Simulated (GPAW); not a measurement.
## Electronic structure of NaCl in real space

The calculation's input:

```
from ase.dft.bandgap import bandgap
from ase.io import read, write
from ase.units import Bohr, GPa
from gpaw import GPAW, PW
from gpaw.elf import elf_from_dft_calculation

atoms = read('POSCAR')

calc = GPAW(mode=PW(800),
            xc='PBE',
            kpts={'size': (8, 8, 8), 'gamma': True},
            occupations={'name': 'methfessel-paxton', 'order': 0, 'width': 0.024},
            nbands=15,
            convergence={'density': 1e-05, 'energy': 1e-05},
            maxiter=150,
            txt='gpaw.txt')
atoms.calc = calc
energy = atoms.get_potential_energy()
forces = atoms.get_forces()
stress = atoms.get_stress()
calc.write('gs.gpw')
write('result.traj', atoms)
print(f'Energy: {energy:.6f} eV')
print('Forces (eV/A):')
print(forces.round(4))
print('Stress (GPa):', (stress / GPa).round(3))
print('Fermi level:', round(calc.get_fermi_level(), 4), 'eV')
print(f'Gap: {bandgap(calc)[0]:.4f} eV, direct: {bandgap(calc, direct=True)[0]:.4f} eV')

# fields on the real-space grid
write('density.cube', atoms, data=calc.get_pseudo_density() * Bohr**3)
write('potential.cube', atoms, data=calc.get_electrostatic_potential())
write('elf.cube', atoms, data=elf_from_dft_calculation(calc).data)
```

Launched as:

```sh
OMP_NUM_THREADS=1 python run.py
```

Below, planes, directions and counts refer to the conventional cell (a = 3.50 Å, b = 3.50 Å, c = 3.50 Å, α = 90.00°, β = 90.00°, γ = 90.00°).

Space group Pm-3m; a structure from a database of computed crystals, not necessarily the ambient phase.

Level of theory: GPAW Kohn-Sham DFT of a periodic cell, PBE, GPAW PAW data sets (gpaw-data 1.2.1) in GPAW.

Core electrons are frozen (PAW), and the valence fields are smoothed inside the atomic spheres.

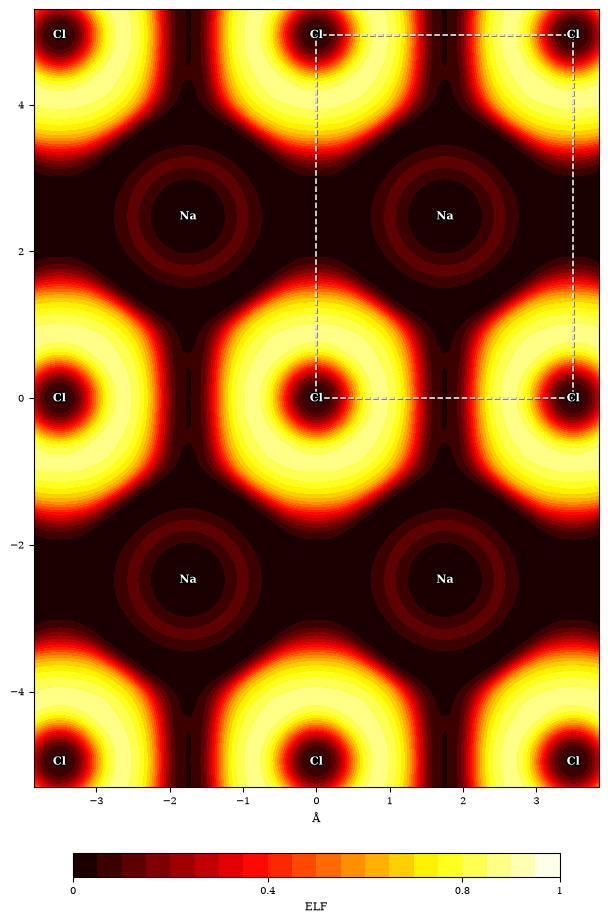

Figure 1. ELF on the (011̄) plane of the conventional cell.

Interpret the plot.

Answer. The section cuts through Cl and Na sites. Na–Cl (3.03 Å): the ELF peaks at about 0.85 in the valence shell of Cl, 0.8 Å from its nucleus, and is about 0.35 at the midpoint: a largely ionic contact.

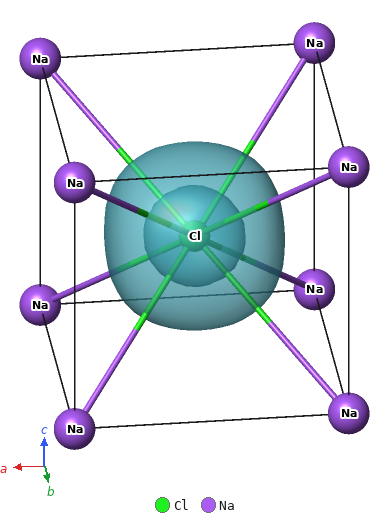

Figure 2. Isosurface of the electron localisation function at 0.75 (cyan), seen at an oblique angle. Only the valence region is drawn (cores and ρ < 0.01 e/Å³ removed). Sticks mark near contacts.

What do the ELF domains correspond to?

Answer. The ELF exceeds this value in one region wrapped around Cl (its valence shell), counted in one cell of 2 atoms. Any copies at cell faces, edges or corners count once.

Does the calculation give a band gap?

Answer. It is gapped, with a Kohn–Sham gap of 4.0 eV on the k-point mesh, an upper bound to the gap of this method.

Time and hardware: the PBE single point behind this (2 atoms in its input) took 18 s on one thread of Arm Neoverse V1. The host was shared with other jobs, which can slow a run.
